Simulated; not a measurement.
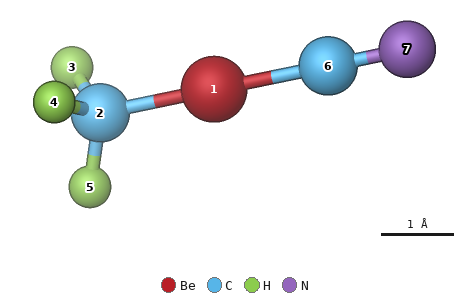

*The input geometry (ball-and-stick view, seen at a tilt; atoms are numbered from 1 in the order of the input). Sticks mark near contacts.*

Single-point calculation of C2H3BeN (charge +1)

- system: C2H3BeN (BeMe(CN)), charge +1, multiplicity 2
- method: UKS PBE0-D4/def2-SVP

The geometry comes from this level: r2SCAN-D4/def2-TZVP.

## Input
```yaml
crystal:
  periodic: [false, false, false]
  atoms:
    - {symbol: Be, position_ang: [0.003096, 0.008365, -0.484957]}
    - {symbol: C, position_ang: [-0.001819, -0.011871, 1.178019]}
    - {symbol: H, position_ang: [0.761395, 0.648216, 1.604414]}
    - {symbol: H, position_ang: [0.190303, -1.014002, 1.577026]}
    - {symbol: H, position_ang: [-0.963829, 0.311617, 1.590596]}
    - {symbol: C, position_ang: [0.002648, 0.021901, -2.153812]}
    - {symbol: N, position_ang: [0.008207, 0.035774, -3.311276]}
basis:
  gaussian: {orbitals: def2-SVP}
total_charge: 1
magnetization: {spin_polarized: true, initial_magnetization: 1}
hamiltonian: {xc: pbe0, dispersion: d4}
output: {orbitals: {seedname: orbitals}}
```

Launch command:
```bash
dft run in.yaml --threads 4 --pin off --events-out ev --progress --plain --max-ram 3916MiB
```

## What the program printed
```
Functional definition: PBE0
  name "PBE0"
  cite "Adamo & Barone, J. Chem. Phys. 110, 6158 (1999) doi:10.1063/1.478522"
  cite "Perdew, Burke & Ernzerhof, Phys. Rev. Lett. 77, 3865 (1996) doi:10.1103/PhysRevLett.77.3865"
  parent pbe
  parameter a = 0.25
  parameter kappa = 0.804
  parameter beta = 0.06672455060314922
  exchange = (1 - a)*pbe_x(kappa = kappa, mu = beta*pi^2/3) + a*exact_x
  correlation = pbe_c(beta = beta)
720 factors; integrals over basis functions are off by at most 9.8e-4 eV
mean field evaluation 1: about -3984.0328 eV, gradient 4.3e1 eV
mean field evaluation 2: about -3926.0214 eV, gradient 9.9e1 eV
mean field evaluation 4: about -3988.6778 eV, gradient 3.0e1 eV
mean field evaluation 8: about -3993.7615 eV, gradient 5.8e-1 eV
mean field evaluation 16: about -3993.9665 eV, gradient 1.7e-2 eV
mean field evaluation 32: about -3993.9841 eV, gradient 1.0e-3 eV
mean field evaluation 64: about -3993.9832 eV, gradient 1.6e-2 eV
mean field evaluation 96: about -3993.9826 eV, gradient 8.8e-3 eV
mean field evaluation 128: about -3993.9830 eV, gradient 4.8e-2 eV
mean field -3993.98410778 eV, -146.7762087413 hartree, gradient 9.4e-6 eV, S^2 0.759667; 5 other end points of the search recorded, 0 dependent functions left out
reference -3993.98413626 eV, -146.7762097878 hartree; 13, 12 occupied and 53, 54 virtual orbitals, 720 factors
Total energy: -3994.04050513 eV, -146.7782813056 hartree
```

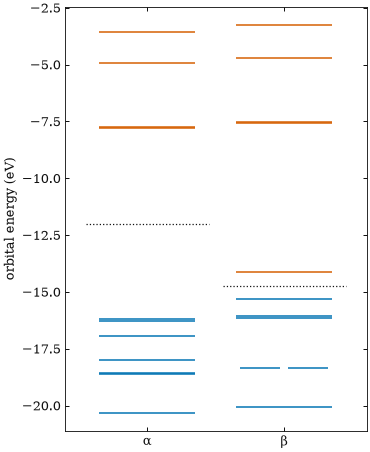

*Orbital energies near the frontier for α and β spins; the dotted line parts filled from empty levels, and levels within 0.02 eV of each other stand side by side.*

α: highest filled −16.21 eV, lowest empty −7.81 eV, 8.40 eV apart; β: highest filled −15.32 eV, lowest empty −14.13 eV, 1.19 eV apart.

## Key numbers

```csv
quantity,value
outcome,converged
total energy,−3994.0405 eV
mean-field energy,−3993.9841 eV
dispersion energy,−0.0564 eV
⟨S²⟩,0.760
SCF solution under orbital rotations,stable
HOMO (either spin),−15.32 eV
LUMO (either spin),−14.13 eV
hardware,"4 threads of Arm Neoverse V1, 23 GiB of memory available, shared host"
wall time,9.5 s (CPU time 35 s)
peak memory,0.29 GiB
```
